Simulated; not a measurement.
# HfFe₂: which moments are parallel?

HfFe₂ in the cubic space group Fd3̄m. Collinear spins, PBEsol. Red arrows stand for moments up, blue ones for moments down; the arrows' direction in space is only a way to draw them. Other atoms are drawn small. Thin lines mark a cell that repeats in the calculation.

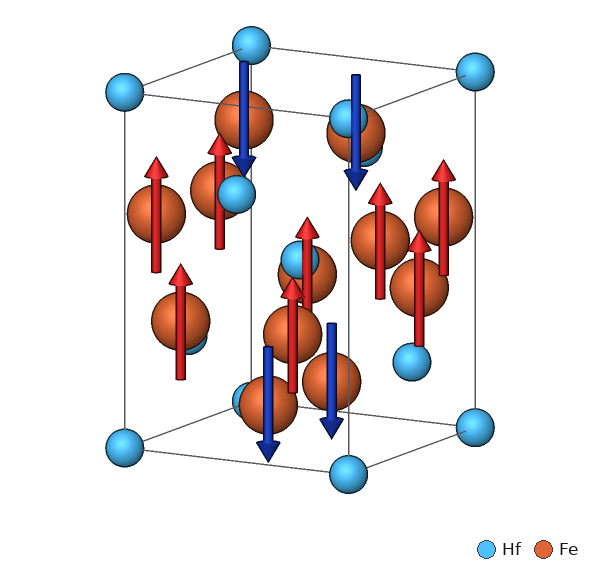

The Fe atoms carry 1.44 μB each, as the program attributes them to the atoms. Counted once each, as many moments point up as down, so the order is antiferromagnetic; the picture shows some atoms more than once. Seen from any one Fe atom, of the 6 Fe at 2.48 Å, 4 are parallel and 2 antiparallel; of the 12 Fe at 4.30 Å, 4 are parallel and 8 antiparallel; of the 12 Fe at 4.96 Å, 4 are parallel and 8 antiparallel. Whether this order is the lowest in energy takes runs of other orders to tell.

Measured cost: 1.7 min on 4 threads of Arm Neoverse V2, shared host (SCF, PBEsol, spin-polarised, HfFe2, 12 atoms, k-mesh 10×5×10, cutoff 420 eV).
